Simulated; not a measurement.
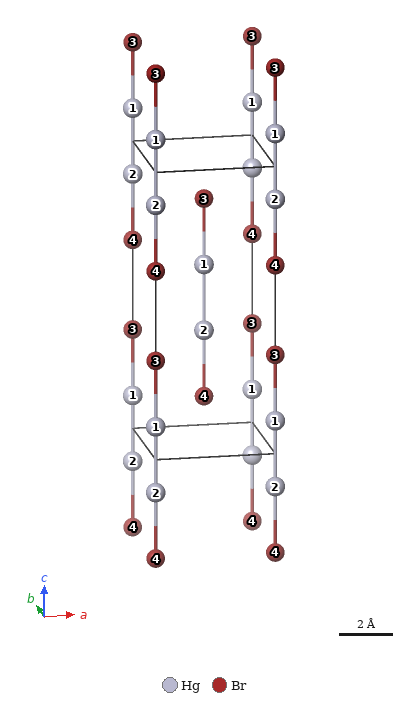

Fig. 1: The input geometry (ball-and-stick view of the cell 2 times as large as that of the calculation, set on its symmetry axes, seen slightly off an axis; atoms are numbered from 1 in the order of the input). An atom can appear more than once, as a periodic image.

# Run report: HgBr, single-point calculation

The run: single-point calculation of HgBr (I4/mmm, 4 atoms in the cell). Method and program: independent-particle optics of PBE bands, plane waves, PAW, no spin polarisation.

The structure derives from an entry of the Crystallography Open Database. The geometry comes from this level: r2scan-rvv10. It belongs to a series of runs on one base structure; here: scissors to the HSE06 direct gap. Figures and captions count atoms from 1; the log counts them from 0 in places.

### Input
```yaml
crystal:
  lattice:
    - [-2.3028695464, 2.3028695464, 5.630453223]
    - [2.3028695464, -2.3028695464, 5.630453223]
    - [2.3028695464, 2.3028695464, -5.630453223]
  atoms:
    - { symbol: Hg, position: [0.114459408, 0.114459408, 0.0] }
    - { symbol: Hg, position: [0.885540592, 0.885540592, 0.0] }
    - { symbol: Br, position: [0.3440044754, 0.3440044754, 0.0] }
    - { symbol: Br, position: [0.6559955246, 0.6559955246, 0.0] }
kpoints:
  mp_grid: { grid: [6, 6, 6] }
hamiltonian:
  xc: pbe
scf:
  occupations: { method: fixed }
output:
  optics:
    e_range: [0, 14]
    de: 0.05
    sigma: 0.1
    bands: { spectra_wanted_up_to: 14 }
    scissors: 0.838
```

Launched with:
```bash
dft run input.yaml --threads 4 --pin off --max-ram 3686MiB --backend cpu --events-out ev --progress --plain --runs-dir out
```

### What the program printed
```
Engine: dft, x86_64-unknown-linux-gnu
Pseudopotentials: kind: paw
Pseudopotential: Hg, paw, valence charge 20, recommended cutoff 420 eV (normal), Hg.paw
Pseudopotential: Br, paw, valence charge 7, recommended cutoff 420 eV (normal), Br.paw
Functional definition: PBE
  parameter kappa = 0.804
  parameter beta = 0.06672455060314922
  exchange = pbe_x(kappa = kappa, mu = beta*pi^2/3)
  correlation = pbe_c(beta = beta)
Crystal: 4 atoms, lattice volume = 119.438 Å³
Basis set: ecut = 420 eV, 2355 PW (Γ)
Bands: 33, of which v1, the nominal top of the filled ones, is band 27 counted from 1 (26 counted from 0)
Symmetry: 16 space group operations
Space group: I4/mmm (ITA 139), of the structure as read, at distance tolerance 4.9e-5 Å
k-points: 30 of 216
Non-local potential: Hg, projectors of the file, l = 0: 3, l = 1: 2, l = 2: 2, l = 3: 1
Non-local potential: Br, projectors of the file, l = 0: 2, l = 1: 2, l = 2: 2
PAW form: soft (Blöchl's): semilocal exchange-correlation on the pseudo side does not see the compensation charge
PAW one-centre angular grid: Hg, 590 points (default); XC on 64 Gauss nodes
PAW one-centre angular grid: Br, 110 points (default); XC on 64 Gauss nodes
Initial density: superposition of atomic densities (neutral atoms: chi_scale 0, normalization atom), corrected by the library's trained network
Initial wavefunctions: pseudopotential atomic-orbital guess
Functional: x = pbe(κ = 0.804, μ = 0.2195149727645171), c = pbe(β = 0.06672455060314922)
SCF iter   1: F=—  HF=-33194.893938 eV  |F-HF|=—  |Δ(HF+E_count)|=         —  Δρ=9.12e-4  dr2=1.23e-3  ethr=1.77e-3  ⟨swp⟩=5.0  Hψ=3512  notcnv=0  defer=111
preconditioner: auto → Resta (q_TF=auto, 2.390 Å⁻¹)  ε∞=4.8  [insulator: Δε(μ)=1.878 eV  Ē_g=10.730 eV  n_scr=32 (ndim 8)  ℏωp=20.9 eV  f_vac=0.077  ε∞_Penn≈4.8]
SCF iter   2: F=—  HF=-33194.896171 eV  |F-HF|=—  |Δ(HF+E_count)|=   2.23e-3  Δρ=4.82e-4  dr2=1.87e-4  ethr=2.28e-6  ⟨swp⟩=3.3  Hψ=2593  notcnv=0  defer=120
SCF iter   3: F=—  HF=-33194.896262 eV  |F-HF|=—  |Δ(HF+E_count)|=   9.07e-5  Δρ=1.94e-4  dr2=2.69e-5  ethr=3.45e-7  ⟨swp⟩=2.0  Hψ=1475  notcnv=0  defer=118
SCF iter   4: F=—  HF=-33194.896301 eV  |F-HF|=—  |Δ(HF+E_count)|=   3.87e-5  Δρ=3.54e-5  dr2=1.68e-6  ethr=4.99e-8  ⟨swp⟩=2.0  Hψ=1515  notcnv=0  defer=99
SCF iter   5: F=—  HF=-33194.896214 eV  |F-HF|=—  |Δ(HF+E_count)|=   8.68e-5  Δρ=1.09e-5  dr2=2.23e-7  ethr=3.11e-9  ⟨swp⟩=2.0  Hψ=1516  notcnv=0  defer=81
SCF iter   6: F=—  HF=-33194.896214 eV  |F-HF|=—  |Δ(HF+E_count)|=   3.65e-7  Δρ=4.85e-6  dr2=3.03e-8  ethr=4.14e-10  ⟨swp⟩=2.0  Hψ=1503  notcnv=0  defer=81
SCF iter   7: F=—  HF=-33194.896214 eV  |F-HF|=—  |Δ(HF+E_count)|=   9.26e-9  Δρ=1.40e-6  dr2=2.80e-9  ethr=5.62e-11  ⟨swp⟩=2.9  Hψ=1994  notcnv=0  defer=81
SCF iter   8: F=—  HF=-33194.896214 eV  |F-HF|=—  |Δ(HF+E_count)|=   4.42e-9  Δρ=2.50e-7  dr2=7.56e-11  ethr=5.19e-12  ⟨swp⟩=2.0  Hψ=1504  notcnv=0  defer=81
SCF iter   9: F=-33194.896214 eV  HF=-33194.896214 eV  |F-HF|=7.28e-12  |Δ(HF+E_count)|=  1.16e-10  Δρ=4.32e-8  dr2=2.61e-12  ethr=1.00e-12  ⟨swp⟩=10.3  Hψ=4231  notcnv=0
SCF 1 converged in 9 iterations: F = -33194.896214 eV  dr2 = 2.61e-12
  greatest PAW one-centre occupation: 1.000 electrons in one spin orbital (limit 2), on the Hg atom at site 1 (counted from 0), in its partial waves of l = 0
NSCF: frozen V_eff on 30 k-points
Optics k sum: 0 of 30 k-points
Optics k sum: 2 of 30 k-points
Optics k sum: 3 of 30 k-points
Optics k sum: 5 of 30 k-points
Optics k sum: 6 of 30 k-points
Optics k sum: 8 of 30 k-points
Optics k sum: 9 of 30 k-points
Optics k sum: 11 of 30 k-points
Optics k sum: 12 of 30 k-points
Optics k sum: 14 of 30 k-points
Optics k sum: 15 of 30 k-points
Optics k sum: 17 of 30 k-points
Optics k sum: 18 of 30 k-points
Optics k sum: 20 of 30 k-points
Optics k sum: 21 of 30 k-points
Optics k sum: 23 of 30 k-points
Optics k sum: 24 of 30 k-points
Optics k sum: 26 of 30 k-points
Optics k sum: 27 of 30 k-points
Optics k sum: 29 of 30 k-points
Optics k sum: 30 of 30 k-points
Optics k sum: 0 of 30 k-points
Optics k sum: 2 of 30 k-points
Optics k sum: 3 of 30 k-points
Optics k sum: 5 of 30 k-points
Optics k sum: 6 of 30 k-points
Optics k sum: 8 of 30 k-points
Optics k sum: 9 of 30 k-points
Optics k sum: 11 of 30 k-points
Optics k sum: 12 of 30 k-points
Optics k sum: 14 of 30 k-points
Optics k sum: 15 of 30 k-points
Optics k sum: 17 of 30 k-points
Optics k sum: 18 of 30 k-points
Optics k sum: 20 of 30 k-points
Optics k sum: 21 of 30 k-points
Optics k sum: 23 of 30 k-points
Optics k sum: 24 of 30 k-points
Optics k sum: 26 of 30 k-points
Optics k sum: 27 of 30 k-points
Optics k sum: 29 of 30 k-points
Optics k sum: 30 of 30 k-points
NSCF: frozen V_eff on 1 k-points
NSCF: frozen V_eff on 1 k-points
NSCF: frozen V_eff on 1 k-points
output.optics: what the bands over the 61 summed would add to eps1, eps2 and the energy-loss function is held between a lower and an upper bound (8 Lanczos steps). eps1, eps2 and their loss function (loss_summed_bands) are given on every row as the summed bands alone make them. Along an axis, on a row where the two bounds hold the loss function to about 1 % of the greater of itself and 0.5 % of |1/eps|, its cell (loss_completed) is given, with the completed eps1 and eps2 that it is formed of (a cell that is left empty reads nan in the table and null in the record). The two bounds hold it so along every axis on all 281 rows up to 14.000 eV. The run works to bound the rows up to 14.000 eV and no higher ones: a peak of the loss function over that energy may be left empty with no warning. To have the run work for it, set output.optics.bands.spectra_wanted_up_to to a higher energy. perfect_screening_sum, loss_f_sum_n_eff and, beside carriers, perfect_screening_limit are those of loss_summed_bands: over the bounded function the two sums would run over rows that are not all bounded, and lack what the bands left out lay past the top of the energy grid. Bounded is said of the bands left out alone, which are those that the basis at basis.ecutwfc holds: it says nothing of that cutoff, of the k-point mesh, of what the sum inside its cells errs by (eps2_relative_error), of the factors of all_electron_strengths, nor of how far the SCF is converged. The bands left out are taken at the k-points, and what their mean over the points' cells stands off that by is in neither bound: the run's estimate of it, which the test of a row counts in, is 0.06 % of |eps| at the most among the values given; where the mean stood off by over 0.5 % the points' spread read 0.1 to 3 times that
SCF converged after 9 iterations
Free energy (F): -33194.896214 eV
Harris-Foulkes:  -33194.896214 eV  (|F-HF|=7.28e-12)
Internal energy: -33194.896214 eV  (E = F + TS)
E sigma→0 (E₀):  -33194.896214 eV
Fermi energy:    6.160137 eV
--- Per-component energies (eV) ---
  E_band       = -1056.953593
  E_kinetic    = 1473.916021
  E_local      = -7529.451948  (includes V_loc(G=0)·N_el)
  E_nonlocal   = 286.880213
  E_hartree    = 3174.592821
  E_xc         = -968.309693
  E_vxc        = -729.651954  (∫ρ·V_xc dr)
  E_paw        = -24383.329931  (= ΣΔE_a)
  E_vpaw       = -907.833498  (= ΣTr[D̂ρ^β])
  E_aug_tail   = 0.001868  (compensation charges beyond the density's cutoff)
  E_ewald      = -5249.195566
  E_smearing   = -0.000000  (= −TS)
  E_closure    = -0.000000  (closes the sum)
  Σ components = -33194.896214   (vs F -33194.896214, Δ=0.00e0)
--- Band table (eV; the first three rows and the last of 30) ---
  k-point 0: bands = ["-107.2908", "-107.2835", "-55.9230", "-55.7741", "-55.7063", "-55.7063", "-55.6931", "-55.6931", "-8.0666", "-7.4863", "-0.8817", "0.2533", "0.2533", "0.8265", "0.8535", "0.9863", "1.0858", "1.0889", "1.0889", "1.4328", "3.1333", "3.2615", "3.2961", "4.4134", "4.4134", "4.9017", "4.9017", "9.1591", "12.0736", "12.0736", "13.0035", "13.2550", "14.3149"]
  k-point 1: bands = ["-107.2908", "-107.2835", "-55.9230", "-55.7741", "-55.7064", "-55.7063", "-55.6931", "-55.6931", "-7.9927", "-7.5139", "-0.8718", "0.1931", "0.2460", "0.7891", "0.8539", "0.9547", "0.9641", "1.1063", "1.2123", "1.3715", "2.5906", "3.0109", "3.4580", "4.2555", "4.8071", "5.2060", "5.6624", "9.3365", "10.5953", "11.4190", "13.3952", "13.4477", "13.5784"]
  k-point 2: bands = ["-107.2908", "-107.2835", "-55.9230", "-55.7742", "-55.7064", "-55.7064", "-55.6932", "-55.6931", "-7.8517", "-7.5806", "-0.8590", "0.0947", "0.2340", "0.8059", "0.9209", "0.9448", "0.9532", "1.1266", "1.2969", "1.3331", "2.3851", "3.1169", "3.7722", "3.9380", "4.5599", "4.9735", "5.5143", "9.3842", "10.9805", "11.3410", "12.6493", "12.7744", "14.0653"]
  k-point 29: bands = ["-107.2908", "-107.2835", "-55.9230", "-55.7742", "-55.7064", "-55.7064", "-55.6931", "-55.6931", "-7.8911", "-7.6619", "-0.8681", "0.1392", "0.1392", "0.7762", "0.8997", "0.9028", "1.0377", "1.0381", "1.3409", "1.3409", "2.1734", "3.7112", "3.9401", "3.9401", "5.1574", "5.1574", "5.4710", "8.4936", "11.4734", "12.7400", "13.4452", "13.4452", "14.8500"]
```

### File optics_head.txt
```
# E[eV]	eps2_xx	eps2_yy	eps2_zz	eps2_xy	eps2_xz	eps2_yz	eps1_xx	eps1_yy	eps1_zz	eps1_xy	eps1_xz	eps1_yz	loss_summed_bands_xx	loss_summed_bands_yy	loss_summed_bands_zz	eps1_completed_xx	eps1_completed_yy	eps1_completed_zz	eps2_completed_xx	eps2_completed_yy	eps2_completed_zz	loss_completed_xx	loss_co
# format = dft-optics/6
# eps_inf(xx yy zz) = 4.935991 4.935991 8.522221
# eps_inf_bands = all
# eps_inf_summed_bands(xx yy zz) = 4.786613 4.786613 8.384380
# eps_inf_completed(xx yy zz) = 4.935991 4.935991 8.522221
# k_sum = mesh_cells
# eps2_relative_error = 0.0032
# eps_inf_relative_error = 0.0038
# f_sum_n_eff(xx yy zz) = 28.518432 28.518432 29.741040 of n_electrons = 54.000000
# f_sum_n_eff_momentum_only(xx yy zz) = 22.233615 22.233615 22.897412
# loss_f_sum_n_eff(xx yy zz) = 30.806443 30.806443 32.905339
# perfect_screening_sum(xx yy zz) = 0.791084 0.791084 0.880731
# perfect_screening_sum_on_rows(xx yy zz) = 0.791084 0.791084 0.880731
# the maxima of the summed bands' own loss function (the loss_summed_bands columns) are measured between the rows too: peak_sampling_summed_bands says what part of their heights the rows count for, and missed_extrema_summed_bands lists those of which they count for under four fifths, the half width
# peak_sampling_summed_bands_xx(least_part_sampled least_sampled_at_ev n_extrema n_missed) = 9.963187e-1 6.781703210576976 16 0
# peak_sampling_summed_bands_yy(least_part_sampled least_sampled_at_ev n_extrema n_missed) = 9.963187e-1 6.781703210576977 16 0
# peak_sampling_summed_bands_zz(least_part_sampled least_sampled_at_ev n_extrema n_missed) = 9.939586e-1 6.933074823031986 13 0
# peak_sampling_completed and missed_extrema_completed say the same of the loss function that is bounded in the bands left out (the loss_completed columns), of its maxima between two points that are bounded alone
# peak_sampling_completed_xx(least_part_sampled least_sampled_at_ev n_extrema n_missed) = 9.939505e-1 6.774490089010048 15 0
# peak_sampling_completed_yy(least_part_sampled least_sampled_at_ev n_extrema n_missed) = 9.939505e-1 6.774490089010049 15 0
# peak_sampling_completed_zz(least_part_sampled least_sampled_at_ev n_extrema n_missed) = 9.857353e-1 6.922665526223422 14 0
# n_bands = 61
# n_bands_set_by = photon_energy
# the loss_summed_bands columns' heights are not shown to be converged in n_bands (drawn for output.optics.bands)
# valid_up_to_ev = 23.392551
# least_direct_gap_ev = 2.576978e0 at k(fractional) = 0.333333 0.333333 -0.333333, k_point = 25, channel = 0, bands = 26 27 (counted from 0)
# evaluated_top_ev = 139.750000
# all_electron_strengths = true
# band_completion = completed
# the eps1, eps2 and loss_summed_bands columns, and eps_inf_summed_bands or eps1_interband_at_0, are the summed bands' own on every row. eps_inf is eps_inf_completed where that is given along all three axes. loss_summed_bands is the loss function of that eps1 and eps2 (beside carriers the total's).
# response = whole
# tolerance = 0.01
# method = lanczos_chains
# lanczos_steps = 8
# chains_run = together
# ended_by = wanted_rows_settled
# boundable_up_to_ev = 23.392551
# wanted_up_to_ev = 14.000000
# the run works to bound the rows up to wanted_up_to_ev and no higher ones, so that a peak of the completed columns over that energy may read nan with no warning: a higher spectra_wanted_up_to under output.optics.bands (a deck at auto types it in the place of auto) has the run work for it too
# change_inside_cells = 0.0006 (estimated)
# the bands left out are taken at the k-points, and what their mean over the points' cells stands off that by is in neither bound: this much, as a part of |eps| at the most among the values given, which the test of a row counts in (under method = linear_solves it holds an estimate of how far a sum a
# bound_at_0(xx yy zz) = bounded bounded bounded
# rows_by_bound_xx(bounded bounds_too_wide limited_by_band_error limited_by_mesh_spread above_boundable_range not_finite) = 281 0 0 0 0 0
# rows_by_bound_yy(bounded bounds_too_wide limited_by_band_error limited_by_mesh_spread above_boundable_range not_finite) = 281 0 0 0 0 0
# rows_by_bound_zz(bounded bounds_too_wide limited_by_band_error limited_by_mesh_spread above_boundable_range not_finite) = 281 0 0 0 0 0
# bounded_ranges_ev_xx = 0.000000-14.000000
# bounded_ranges_ev_yy = 0.000000-14.000000
# bounded_ranges_ev_zz = 0.000000-14.000000
```

### Summary

| quantity | value |
| --- | --- |
| outcome | converged |
| space group (tolerance 0.01 Å) | I4/mmm (139) |
| electrons treated | 54 |
| free energy | −33194.8962 eV |
| Fermi energy | 6.160 eV |
| gap on the k-point mesh | 1.88 eV |
| hardware | 4 threads of Intel Xeon @ 2.50GHz (Skylake/Cascade Lake), 32 GiB of memory available, shared host |
| wall time | 26 s (CPU time 89 s) |
| peak memory | 1.1 GiB |

Spin–orbit coupling is left out, which matters for Hg.
